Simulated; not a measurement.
# P3H (triplet): PBE, r2SCAN, PBE0, B3LYP, r2SCAN0 over vertical spin and charge gaps and displaced geometries, cc-pVDZ

Aim: run P3H (triplet) with these functionals over vertical spin and charge gaps and displaced geometries, and hold them against the top wave-function level at the same points.

Program: an electronic-structure code, Gaussian basis. Level of theory: cc-pVDZ, all electrons in the functionals. These are calculated values, not measurements.

To be run: PBE, r2SCAN, PBE0, B3LYP, r2SCAN0, at charge 0, triplet; charge 0, singlet; charge 0, quintet; charge 1, doublet; charge 1, quartet; displaced geometry v1; displaced geometry v2 (not every functional at every point).

24 further runs of the same task are left out: 2 for a known fault of the program, 8 that didn't finish, 14 set aside as unsound or not needed. Runs told in other sessions of the task aren't counted.

## Step 1: What is computed

The geometry is a PBE0/def2-TZVP stationary point (not a proven minimum).

4 atoms, charge 0, spin multiplicity 3.

Atoms are counted from 1 here; the program's logs count them from 0.

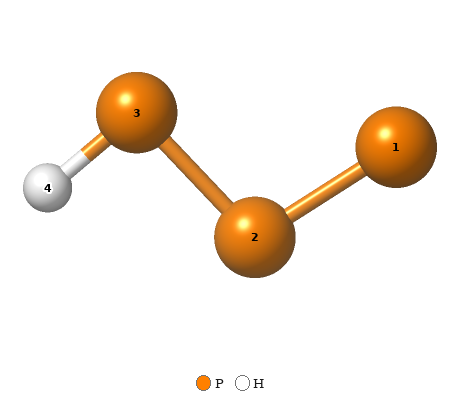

The geometry (phosphorus orange, hydrogen white); atoms are numbered from 1 in the order of the file.

No dispersion term is added. B3LYP takes the VWN-RPA correlation.

The geometry shown and the zero of energy belong to the point charge 0, triplet. The yardstick, RCCSDT(Q), and other wave-function levels (R restricted, U unrestricted, valence and pair active spaces) come from earlier runs.

## Step 2: PBE, charge 0, triplet

Input file in.yaml:

```yaml
crystal:
  periodic: [false, false, false]
  atoms:
    - {symbol: P, position_ang: [0.000000, -0.420687, 1.624731]}
    - {symbol: P, position_ang: [0.000000, 0.877658, 0.034390]}
    - {symbol: P, position_ang: [0.000000, -0.475425, -1.576041]}
    - {symbol: H, position_ang: [0.000000, 0.567083, -2.553023]}
basis:
  gaussian: {orbitals: cc-pVDZ}
magnetization: {spin_polarized: true, initial_magnetization: 2}
hamiltonian: {xc: {name: PBE}}
output: {orbitals: {seedname: orbitals}}
```

On the command line:

```console
$ dft run in.yaml --threads 1 --pin off --events-out ev --progress --plain --max-ram 2393MiB
```

What it wrote, shortened:

```text
Functional definition: PBE
  name "PBE"
  cite "Perdew, Burke & Ernzerhof, Phys. Rev. Lett. 77, 3865 (1996) doi:10.1103/PhysRevLett.77.3865"
  parent pbe
[...]
623 factors; integrals over basis functions are off by at most 1.3e-3 eV
[...]
mean field -27868.11992642 eV, -1024.1345176057 hartree, gradient 4.1e-5 eV, S^2 2.032890; 6 other end points of the search recorded, 0 dependent functions left out
reference -27868.11995700 eV, -1024.1345187297 hartree; 24, 22 occupied and 35, 37 virtual orbitals, 623 factors
Total energy: -27868.11995700 eV, -1024.1345187297 hartree
```

It took 6.5 s on 1 thread of Arm Neoverse V1, shared host.

From the report: ⟨S²⟩ of the determinant 2.033 (pure triplet: 2.00).

## Step 3: PBE, charge 0, singlet

Edit in.yaml of step 2 so:

```diff
@@ -9,3 +9,3 @@
   gaussian: {orbitals: cc-pVDZ}
-magnetization: {spin_polarized: true, initial_magnetization: 2}
+magnetization: {spin_polarized: true, initial_magnetization: 0}
 hamiltonian: {xc: {name: PBE}}
```

Launched as before.

What it wrote, shortened:

```text
Functional definition: PBE
  name "PBE"
  cite "Perdew, Burke & Ernzerhof, Phys. Rev. Lett. 77, 3865 (1996) doi:10.1103/PhysRevLett.77.3865"
  parent pbe
[...]
623 factors; integrals over basis functions are off by at most 1.3e-3 eV
[...]
mean field -27867.93621961 eV, -1024.1277665051 hartree, gradient 4.8e-6 eV, S^2 1.017914; 10 other end points of the search recorded, 0 dependent functions left out
reference -27867.93624975 eV, -1024.1277676128 hartree; 23, 23 occupied and 36, 36 virtual orbitals, 623 factors
Total energy: -27867.93624975 eV, -1024.1277676128 hartree
```

Wall time 19 s (1 thread of Arm Neoverse V1, shared host).

From the report: ⟨S²⟩ of the determinant 1.018 (pure singlet: 0.00). The determinant of PBE (⟨S²⟩ 1.02) is far from a pure spin state, so its energy mixes those of several spin states; that is harmless only where they are near-degenerate.

From charge 0, triplet: +17.7 kJ/mol.

## Step 4: PBE, charge 0, quintet

Edit in.yaml of step 3 so:

```diff
@@ -9,3 +9,3 @@
   gaussian: {orbitals: cc-pVDZ}
-magnetization: {spin_polarized: true, initial_magnetization: 0}
+magnetization: {spin_polarized: true, initial_magnetization: 4}
 hamiltonian: {xc: {name: PBE}}
```

Same command.

What it wrote, shortened:

```text
Functional definition: PBE
  name "PBE"
  cite "Perdew, Burke & Ernzerhof, Phys. Rev. Lett. 77, 3865 (1996) doi:10.1103/PhysRevLett.77.3865"
  parent pbe
[...]
623 factors; integrals over basis functions are off by at most 1.3e-3 eV
[...]
mean field -27865.57137500 eV, -1024.0408600687 hartree, gradient 8.7e-6 eV, S^2 6.005588; 5 other end points of the search recorded, 0 dependent functions left out
reference -27865.57140584 eV, -1024.0408612020 hartree; 25, 21 occupied and 34, 38 virtual orbitals, 623 factors
Total energy: -27865.57140584 eV, -1024.0408612020 hartree
```

Run time: 6 s. Hardware: 1 thread of Arm Neoverse V1, shared host.

From the report: ⟨S²⟩ of the determinant 6.006 (pure quintet: 6.00).

From charge 0, triplet: +245.9 kJ/mol.

## Step 5: PBE, charge 1, doublet

Edit in.yaml of step 4 so:

```diff
@@ -9,3 +9,4 @@
   gaussian: {orbitals: cc-pVDZ}
-magnetization: {spin_polarized: true, initial_magnetization: 4}
+total_charge: 1
+magnetization: {spin_polarized: true, initial_magnetization: 1}
 hamiltonian: {xc: {name: PBE}}
```

Launched as before.

What it wrote, shortened:

```text
Functional definition: PBE
  name "PBE"
  cite "Perdew, Burke & Ernzerhof, Phys. Rev. Lett. 77, 3865 (1996) doi:10.1103/PhysRevLett.77.3865"
  parent pbe
[...]
622 factors; integrals over basis functions are off by at most 1.3e-3 eV
[...]
mean field -27859.68901817 eV, -1023.8246874422 hartree, gradient 5.9e-6 eV, S^2 0.846705; 9 other end points of the search recorded, 0 dependent functions left out
reference -27859.68904574 eV, -1023.8246884555 hartree; 23, 22 occupied and 36, 37 virtual orbitals, 622 factors
Total energy: -27859.68904574 eV, -1023.8246884555 hartree
```

It took 12 s on 1 thread of Arm Neoverse V1, shared host.

From the report: ⟨S²⟩ of the determinant 0.847 (pure doublet: 0.75).

From charge 0, triplet: +813.5 kJ/mol.

## Step 6: PBE, charge 1, quartet

Edit in.yaml of step 5 so:

```diff
@@ -10,3 +10,3 @@
 total_charge: 1
-magnetization: {spin_polarized: true, initial_magnetization: 1}
+magnetization: {spin_polarized: true, initial_magnetization: 3}
 hamiltonian: {xc: {name: PBE}}
```

Launched as before.

What it wrote, shortened:

```text
Functional definition: PBE
  name "PBE"
  cite "Perdew, Burke & Ernzerhof, Phys. Rev. Lett. 77, 3865 (1996) doi:10.1103/PhysRevLett.77.3865"
  parent pbe
[...]
622 factors; integrals over basis functions are off by at most 1.3e-3 eV
[...]
mean field -27858.94414648 eV, -1023.7973139127 hartree, gradient 6.2e-5 eV, S^2 3.783371; 6 other end points of the search recorded, 0 dependent functions left out
reference -27858.94417522 eV, -1023.7973149687 hartree; 24, 21 occupied and 35, 38 virtual orbitals, 622 factors
Total energy: -27858.94417522 eV, -1023.7973149687 hartree
```

Run time: 6 s. Hardware: 1 thread of Arm Neoverse V1, shared host.

From the report: ⟨S²⟩ of the determinant 3.783 (pure quartet: 3.75).

From charge 0, triplet: +885.3 kJ/mol.

## Step 7: PBE, displaced geometry v1

Input file in.yaml:

```yaml
crystal:
  periodic: [false, false, false]
  atoms:
    - {symbol: P, position_ang: [-0.014670, -0.429388, 1.646396]}
    - {symbol: P, position_ang: [-0.015503, 0.852815, 0.044902]}
    - {symbol: P, position_ang: [0.032461, -0.440958, -1.608143]}
    - {symbol: H, position_ang: [-0.070316, 0.538735, -2.555322]}
basis:
  gaussian: {orbitals: cc-pVDZ}
magnetization: {spin_polarized: true, initial_magnetization: 2}
hamiltonian: {xc: {name: PBE}}
output: {orbitals: {seedname: orbitals}}
```

The command is unchanged.

What it wrote, shortened:

```text
Functional definition: PBE
  name "PBE"
  cite "Perdew, Burke & Ernzerhof, Phys. Rev. Lett. 77, 3865 (1996) doi:10.1103/PhysRevLett.77.3865"
  parent pbe
[...]
623 factors; integrals over basis functions are off by at most 1.1e-3 eV
[...]
mean field -27868.03633960 eV, -1024.1314458470 hartree, gradient 2.8e-5 eV, S^2 2.032338; 2 other end points of the search recorded, 0 dependent functions left out
reference -27868.03637010 eV, -1024.1314469676 hartree; 24, 22 occupied and 35, 37 virtual orbitals, 623 factors
Total energy: -27868.03637010 eV, -1024.1314469676 hartree
```

Wall time 3.1 s (1 thread of Arm Neoverse V1, shared host).

From the report: ⟨S²⟩ of the determinant 2.032 (pure triplet: 2.00).

From charge 0, triplet: +8.1 kJ/mol.

## Step 8: PBE, displaced geometry v2

Input file in.yaml:

```yaml
crystal:
  periodic: [false, false, false]
  atoms:
    - {symbol: P, position_ang: [0.083526, -0.414666, 1.619550]}
    - {symbol: P, position_ang: [-0.081348, 0.892052, 0.040803]}
    - {symbol: P, position_ang: [-0.004728, -0.493454, -1.577808]}
    - {symbol: H, position_ang: [0.078381, 0.493784, -2.536576]}
basis:
  gaussian: {orbitals: cc-pVDZ}
magnetization: {spin_polarized: true, initial_magnetization: 2}
hamiltonian: {xc: {name: PBE}}
output: {orbitals: {seedname: orbitals}}
```

Launched as before.

What it wrote, shortened:

```text
Functional definition: PBE
  name "PBE"
  cite "Perdew, Burke & Ernzerhof, Phys. Rev. Lett. 77, 3865 (1996) doi:10.1103/PhysRevLett.77.3865"
  parent pbe
[...]
623 factors; integrals over basis functions are off by at most 1.1e-3 eV
[...]
mean field -27868.07099590 eV, -1024.1327194424 hartree, gradient 2.8e-5 eV, S^2 2.035682; 2 other end points of the search recorded, 0 dependent functions left out
reference -27868.07102631 eV, -1024.1327205599 hartree; 24, 22 occupied and 35, 37 virtual orbitals, 623 factors
Total energy: -27868.07102631 eV, -1024.1327205599 hartree
```

Run time: 3 s. Hardware: 1 thread of Arm Neoverse V1, shared host.

From the report: ⟨S²⟩ of the determinant 2.036 (pure triplet: 2.00).

From charge 0, triplet: +4.7 kJ/mol.

## Step 9: r2SCAN, charge 0, triplet

Input file in.yaml:

```yaml
crystal:
  periodic: [false, false, false]
  atoms:
    - {symbol: P, position_ang: [0.000000, -0.420687, 1.624731]}
    - {symbol: P, position_ang: [0.000000, 0.877658, 0.034390]}
    - {symbol: P, position_ang: [0.000000, -0.475425, -1.576041]}
    - {symbol: H, position_ang: [0.000000, 0.567083, -2.553023]}
basis:
  gaussian: {orbitals: cc-pVDZ}
magnetization: {spin_polarized: true, initial_magnetization: 2}
hamiltonian: {xc: {name: r2SCAN}}
```

Same command.

What it wrote, shortened:

```text
Functional definition: r2SCAN
  name "r2SCAN"
  cite "Furness, Kaplan, Ning, Perdew & Sun, J. Phys. Chem. Lett. 11, 8208 (2020) doi:10.1021/acs.jpclett.0c02405"
  cite "Furness, Kaplan, Ning, Perdew & Sun, J. Phys. Chem. Lett. 11, 9248 (2020) doi:10.1021/acs.jpclett.0c03077"
  parent r2scan
[...]
623 factors; integrals over basis functions are off by at most 1.3e-3 eV
[...]
mean field -27878.82861404 eV, -1024.5280546174 hartree, gradient 3.6e-5 eV, S^2 2.079163; 0 other end points of the search recorded, 0 dependent functions left out
reference -27878.82862241 eV, -1024.5280549249 hartree; 24, 22 occupied and 35, 37 virtual orbitals, 623 factors
Total energy: -27878.82862241 eV, -1024.5280549249 hartree
```

It took 6.5 s on 1 thread of Arm Neoverse V1, shared host.

From the report: ⟨S²⟩ of the determinant 2.079 (pure triplet: 2.00).

## Step 10: r2SCAN, charge 0, singlet

Edit in.yaml of step 9 so:

```diff
@@ -9,3 +9,4 @@
   gaussian: {orbitals: cc-pVDZ}
-magnetization: {spin_polarized: true, initial_magnetization: 2}
+magnetization: {spin_polarized: true, initial_magnetization: 0}
 hamiltonian: {xc: {name: r2SCAN}}
+output: {forces: true}
```

Same command.

What it wrote:

```text
Functional definition: r2SCAN
  name "r2SCAN"
  cite "Furness, Kaplan, Ning, Perdew & Sun, J. Phys. Chem. Lett. 11, 8208 (2020) doi:10.1021/acs.jpclett.0c02405"
  cite "Furness, Kaplan, Ning, Perdew & Sun, J. Phys. Chem. Lett. 11, 9248 (2020) doi:10.1021/acs.jpclett.0c03077"
  parent r2scan
  parameter k0 = 0.174
  parameter k1 = 0.065
  parameter a1 = 4.9479
  exchange = r2scan_x(k0 = k0, k1 = k1, a1 = a1)
  correlation = r2scan_c
623 factors; integrals over basis functions are off by at most 1.3e-3 eV
mean field evaluation 1: about -27876.6287 eV, gradient 1.2e1 eV
mean field evaluation 2: about -27839.2759 eV, gradient 5.5e1 eV
mean field evaluation 4: about -27876.8738 eV, gradient 1.1e1 eV
mean field evaluation 8: about -27875.5658 eV, gradient 1.2e1 eV
mean field evaluation 16: about -27877.9959 eV, gradient 2.5e-5 eV
mean field evaluation 32: about -27878.6354 eV, gradient 2.4e-5 eV
mean field evaluation 64: about -27877.9859 eV, gradient 5.8e-1 eV
mean field -27878.63540624 eV, -1024.5209543614 hartree, gradient 1.8e-6 eV, S^2 1.053767; 6 other end points of the search recorded, 0 dependent functions left out
the calculation of the forces begins
reference -27878.63541453 eV, -1024.5209546661 hartree; 23, 23 occupied and 36, 36 virtual orbitals, 623 factors
Total energy: -27878.63541453 eV, -1024.5209546661 hartree
Atom 0 at     0.000000    -0.420687     1.624731 Å, force     0.000000    -0.117499     0.325193 eV/Å
Atom 1 at     0.000000     0.877658     0.034390 Å, force    -0.000000     0.497449     0.329361 eV/Å
Atom 2 at     0.000000    -0.475425    -1.576041 Å, force    -0.000000    -0.594439    -0.416680 eV/Å
Atom 3 at     0.000000     0.567083    -2.553023 Å, force     0.000000     0.214489    -0.237874 eV/Å
Dipole moment:    -0.000000     0.044968    -0.144713 e Å
```

Run time: 34 s. Hardware: 1 thread of Arm Neoverse V1, shared host.

From the report: ⟨S²⟩ of the determinant 1.054 (pure singlet: 0.00). The determinant of r2SCAN (⟨S²⟩ 1.05) is far from a pure spin state, so its energy mixes those of several spin states; that is harmless only where they are near-degenerate.

From charge 0, triplet: +18.6 kJ/mol.

## Step 11: r2SCAN, charge 0, quintet

Edit in.yaml of step 10 so:

```diff
@@ -9,4 +9,3 @@
   gaussian: {orbitals: cc-pVDZ}
-magnetization: {spin_polarized: true, initial_magnetization: 0}
+magnetization: {spin_polarized: true, initial_magnetization: 4}
 hamiltonian: {xc: {name: r2SCAN}}
-output: {forces: true}
```

The command is unchanged.

What it wrote, shortened:

```text
Functional definition: r2SCAN
  name "r2SCAN"
  cite "Furness, Kaplan, Ning, Perdew & Sun, J. Phys. Chem. Lett. 11, 8208 (2020) doi:10.1021/acs.jpclett.0c02405"
  cite "Furness, Kaplan, Ning, Perdew & Sun, J. Phys. Chem. Lett. 11, 9248 (2020) doi:10.1021/acs.jpclett.0c03077"
  parent r2scan
[...]
623 factors; integrals over basis functions are off by at most 1.3e-3 eV
[...]
mean field -27876.35893587 eV, -1024.4372956184 hartree, gradient 1.5e-5 eV, S^2 6.012930; 4 other end points of the search recorded, 0 dependent functions left out
reference -27876.35894447 eV, -1024.4372959347 hartree; 25, 21 occupied and 34, 38 virtual orbitals, 623 factors
Total energy: -27876.35894447 eV, -1024.4372959347 hartree
```

Run time: 15 s. Hardware: 1 thread of Arm Neoverse V1, shared host.

From the report: ⟨S²⟩ of the determinant 6.013 (pure quintet: 6.00).

From charge 0, triplet: +238.3 kJ/mol.

## Step 12: r2SCAN, charge 1, doublet

Edit in.yaml of step 11 so:

```diff
@@ -9,3 +9,4 @@
   gaussian: {orbitals: cc-pVDZ}
-magnetization: {spin_polarized: true, initial_magnetization: 4}
+total_charge: 1
+magnetization: {spin_polarized: true, initial_magnetization: 1}
 hamiltonian: {xc: {name: r2SCAN}}
```

Launched as before.

What it wrote, shortened:

```text
Functional definition: r2SCAN
  name "r2SCAN"
  cite "Furness, Kaplan, Ning, Perdew & Sun, J. Phys. Chem. Lett. 11, 8208 (2020) doi:10.1021/acs.jpclett.0c02405"
  cite "Furness, Kaplan, Ning, Perdew & Sun, J. Phys. Chem. Lett. 11, 9248 (2020) doi:10.1021/acs.jpclett.0c03077"
  parent r2scan
[...]
622 factors; integrals over basis functions are off by at most 1.3e-3 eV
[...]
mean field -27870.15425184 eV, -1024.2092776862 hartree, gradient 1.9e-5 eV, S^2 1.093213; 11 other end points of the search recorded, 0 dependent functions left out
reference -27870.15426062 eV, -1024.2092780088 hartree; 23, 22 occupied and 36, 37 virtual orbitals, 622 factors
Total energy: -27870.15426062 eV, -1024.2092780088 hartree
```

Wall time 45 s (1 thread of Arm Neoverse V1, shared host).

From the report: ⟨S²⟩ of the determinant 1.093 (pure doublet: 0.75).

From charge 0, triplet: +836.9 kJ/mol.

## Step 13: r2SCAN, charge 1, quartet

Edit in.yaml of step 12 so:

```diff
@@ -10,3 +10,3 @@
 total_charge: 1
-magnetization: {spin_polarized: true, initial_magnetization: 1}
+magnetization: {spin_polarized: true, initial_magnetization: 3}
 hamiltonian: {xc: {name: r2SCAN}}
```

The command is unchanged.

What it wrote, shortened:

```text
Functional definition: r2SCAN
  name "r2SCAN"
  cite "Furness, Kaplan, Ning, Perdew & Sun, J. Phys. Chem. Lett. 11, 8208 (2020) doi:10.1021/acs.jpclett.0c02405"
  cite "Furness, Kaplan, Ning, Perdew & Sun, J. Phys. Chem. Lett. 11, 9248 (2020) doi:10.1021/acs.jpclett.0c03077"
  parent r2scan
[...]
622 factors; integrals over basis functions are off by at most 1.3e-3 eV
[...]
mean field -27869.52853048 eV, -1024.1862828504 hartree, gradient 3.8e-5 eV, S^2 3.826428; 5 other end points of the search recorded, 0 dependent functions left out
reference -27869.52853939 eV, -1024.1862831777 hartree; 24, 21 occupied and 35, 38 virtual orbitals, 622 factors
Total energy: -27869.52853939 eV, -1024.1862831777 hartree
```

It took 16 s on 1 thread of Arm Neoverse V1, shared host.

From the report: ⟨S²⟩ of the determinant 3.826 (pure quartet: 3.75).

From charge 0, triplet: +897.3 kJ/mol.

## Step 14: r2SCAN, displaced geometry v1

Input file in.yaml:

```yaml
crystal:
  periodic: [false, false, false]
  atoms:
    - {symbol: P, position_ang: [-0.014670, -0.429388, 1.646396]}
    - {symbol: P, position_ang: [-0.015503, 0.852815, 0.044902]}
    - {symbol: P, position_ang: [0.032461, -0.440958, -1.608143]}
    - {symbol: H, position_ang: [-0.070316, 0.538735, -2.555322]}
basis:
  gaussian: {orbitals: cc-pVDZ}
magnetization: {spin_polarized: true, initial_magnetization: 2}
hamiltonian: {xc: {name: r2SCAN}}
output: {forces: true}
```

Same command.

What it wrote:

```text
Functional definition: r2SCAN
  name "r2SCAN"
  cite "Furness, Kaplan, Ning, Perdew & Sun, J. Phys. Chem. Lett. 11, 8208 (2020) doi:10.1021/acs.jpclett.0c02405"
  cite "Furness, Kaplan, Ning, Perdew & Sun, J. Phys. Chem. Lett. 11, 9248 (2020) doi:10.1021/acs.jpclett.0c03077"
  parent r2scan
  parameter k0 = 0.174
  parameter k1 = 0.065
  parameter a1 = 4.9479
  exchange = r2scan_x(k0 = k0, k1 = k1, a1 = a1)
  correlation = r2scan_c
623 factors; integrals over basis functions are off by at most 1.1e-3 eV
mean field evaluation 1: about -27878.1390 eV, gradient 7.7e0 eV
mean field evaluation 2: about -27877.9048 eV, gradient 9.7e0 eV
mean field evaluation 4: about -27878.7413 eV, gradient 9.0e-1 eV
mean field evaluation 8: about -27878.7582 eV, gradient 2.3e-1 eV
mean field evaluation 16: about -27878.7588 eV, gradient 2.4e-4 eV
mean field -27878.75879295 eV, -1024.5254887396 hartree, gradient 2.7e-5 eV, S^2 2.078530; 0 other end points of the search recorded, 0 dependent functions left out
the calculation of the forces begins
reference -27878.75880132 eV, -1024.5254890472 hartree; 24, 22 occupied and 35, 37 virtual orbitals, 623 factors
Total energy: -27878.75880132 eV, -1024.5254890472 hartree
Atom 0 at    -0.014670    -0.429388     1.646396 Å, force     0.020923    -0.316307     0.393873 eV/Å
Atom 1 at    -0.015503     0.852815     0.044902 Å, force    -0.046281     0.784984     0.024425 eV/Å
Atom 2 at     0.032461    -0.440958    -1.608143 Å, force     0.136425    -1.886339     0.715484 eV/Å
Atom 3 at    -0.070316     0.538735    -2.555322 Å, force    -0.111067     1.417662    -1.133782 eV/Å
Dipole moment:    -0.005587     0.053673    -0.161933 e Å
```

Run time: 7 s. Hardware: 1 thread of Arm Neoverse V1, shared host.

From the report: ⟨S²⟩ of the determinant 2.079 (pure triplet: 2.00).

From charge 0, triplet: +6.7 kJ/mol.

## Step 15: r2SCAN, displaced geometry v2

Input file in.yaml:

```yaml
crystal:
  periodic: [false, false, false]
  atoms:
    - {symbol: P, position_ang: [0.083526, -0.414666, 1.619550]}
    - {symbol: P, position_ang: [-0.081348, 0.892052, 0.040803]}
    - {symbol: P, position_ang: [-0.004728, -0.493454, -1.577808]}
    - {symbol: H, position_ang: [0.078381, 0.493784, -2.536576]}
basis:
  gaussian: {orbitals: cc-pVDZ}
magnetization: {spin_polarized: true, initial_magnetization: 2}
hamiltonian: {xc: {name: r2SCAN}}
output: {forces: true}
```

Launched as before.

What it wrote:

```text
Functional definition: r2SCAN
  name "r2SCAN"
  cite "Furness, Kaplan, Ning, Perdew & Sun, J. Phys. Chem. Lett. 11, 8208 (2020) doi:10.1021/acs.jpclett.0c02405"
  cite "Furness, Kaplan, Ning, Perdew & Sun, J. Phys. Chem. Lett. 11, 9248 (2020) doi:10.1021/acs.jpclett.0c03077"
  parent r2scan
  parameter k0 = 0.174
  parameter k1 = 0.065
  parameter a1 = 4.9479
  exchange = r2scan_x(k0 = k0, k1 = k1, a1 = a1)
  correlation = r2scan_c
623 factors; integrals over basis functions are off by at most 1.1e-3 eV
mean field evaluation 1: about -27878.1759 eV, gradient 7.6e0 eV
mean field evaluation 2: about -27878.0418 eV, gradient 9.1e0 eV
mean field evaluation 4: about -27878.7718 eV, gradient 9.2e-1 eV
mean field evaluation 8: about -27878.7880 eV, gradient 1.5e-1 eV
mean field evaluation 16: about -27878.7883 eV, gradient 3.3e-4 eV
mean field -27878.78825949 eV, -1024.5265716150 hartree, gradient 2.6e-5 eV, S^2 2.084687; 0 other end points of the search recorded, 0 dependent functions left out
the calculation of the forces begins
reference -27878.78826787 eV, -1024.5265719227 hartree; 24, 22 occupied and 35, 37 virtual orbitals, 623 factors
Total energy: -27878.78826787 eV, -1024.5265719227 hartree
Atom 0 at     0.083526    -0.414666     1.619550 Å, force    -0.015280    -0.194701     0.396828 eV/Å
Atom 1 at    -0.081348     0.892052     0.040803 Å, force     0.020777     0.292563    -0.156114 eV/Å
Atom 2 at    -0.004728    -0.493454    -1.577808 Å, force    -0.028973    -1.185100     0.778654 eV/Å
Atom 3 at     0.078381     0.493784    -2.536576 Å, force     0.023477     1.087237    -1.019368 eV/Å
Dipole moment:     0.003818     0.056551    -0.154537 e Å
```

Wall time 7 s (1 thread of Arm Neoverse V1, shared host).

From the report: ⟨S²⟩ of the determinant 2.085 (pure triplet: 2.00).

From charge 0, triplet: +3.9 kJ/mol.

[end of part 1 of 3]
